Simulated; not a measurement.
# The band structure of BaS

BaS (space group Fm3̄m, No. 225); a = 6.429 Å. These bands were calculated with the PBE functional (a plane-wave cutoff of 420 eV and 6 × 6 × 6 k-points). Dots are the computed points. Zero is the top of the valence band.

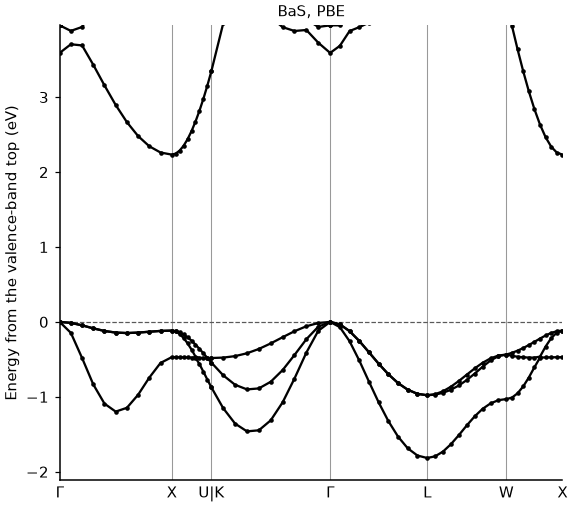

Along this path the valence-band top lies at Γ and the conduction-band bottom at X. That makes an indirect gap of 2.23 eV. Vertical transitions start at 2.35 eV, at X. The uppermost set of filled bands, three in number, spans 1.8 eV on these lines. PBE as a rule gives too small a gap, so the measured one is probably larger. Spin–orbit coupling isn't included.

| point | highest filled (eV) | lowest empty (eV) | difference (eV) |
| --- | --- | --- | --- |
| Γ | 0.00 | 3.59 | 3.59 |
| X | −0.12 | 2.23 | 2.35 |
| U | −0.48 | 3.34 | 3.83 |
| K | −0.48 | 3.34 | 3.83 |
| L | −0.98 | 5.50 | 6.48 |
| W | −0.44 | 4.28 | 4.71 |

Some of these levels lie outside the frame of the plot.

Measured cost: 1.1 s on 1 × NVIDIA GB200 (shared by up to 2 runs) with 24 threads of Arm Neoverse V2, shared host (SCF and bands, PBE, BaS, 2 atoms, k-mesh 6×6×6, cutoff 420 eV).
